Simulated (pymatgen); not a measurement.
# VO₂ seen with X-rays and with neutrons

VO₂ in the orthorhombic space group Cmcm; a = 5.616 Å, b = 8.298 Å and c = 6.071 Å (computed by DFT). Both patterns were computed from this one structure by kinematic theory, for Fe Kα radiation (1.9373 Å) and neutrons of 1.494 Å (nuclear scattering alone). The axis Q = 4π sin θ/λ doesn’t depend on the wavelength, so lines of the same planes stand at the same place.

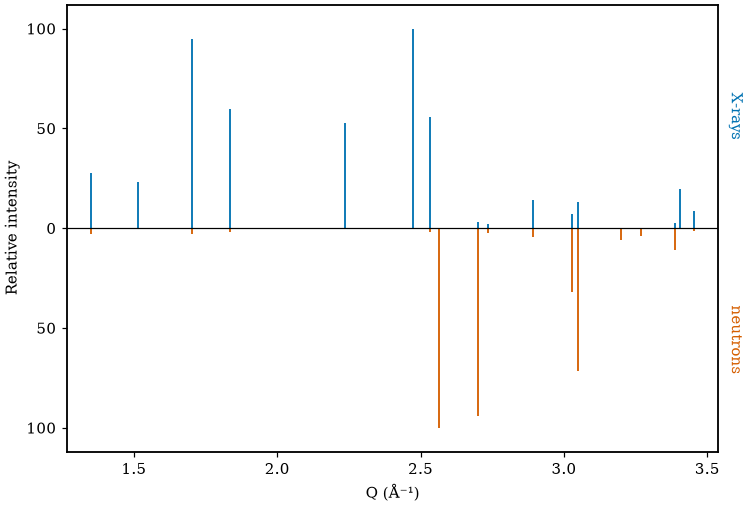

In the range that both cover, (112) (d = 2.542 Å) is the strongest line with X-rays and (022) (d = 2.450 Å) with neutrons. (220) goes from 3 % with X-rays to 94 % with neutrons. (111) goes from 95 % with X-rays to 3 % with neutrons. X-rays scatter from electrons, so V with 23 of them outweighs O with 8, and the atoms' scattering falls off towards high Q. Neutrons scatter from nuclei, without such a fall-off, and with scattering lengths that have nothing to do with the number of electrons: −0.4 fm for V and 5.8 fm for O. The negative sign of V means a phase opposite to that of the other nuclei. The X-ray pattern was computed with B factors of 0.7 to 0.9 Å², the neutron pattern with the atoms at rest. Both patterns are scaled to their strongest line in the range shown; lines under about 1 % are missing. The structure is taken as given: this run doesn't tell whether it is the form that the compound takes at room conditions.

Measured cost of the runs behind these results (pymatgen, VO2), all on 1 thread of Arm Neoverse V2, shared host:

| run | wall time |
| --- | --- |
| X-ray powder pattern | 1.1 s |
| neutron powder pattern | 1.1 s |
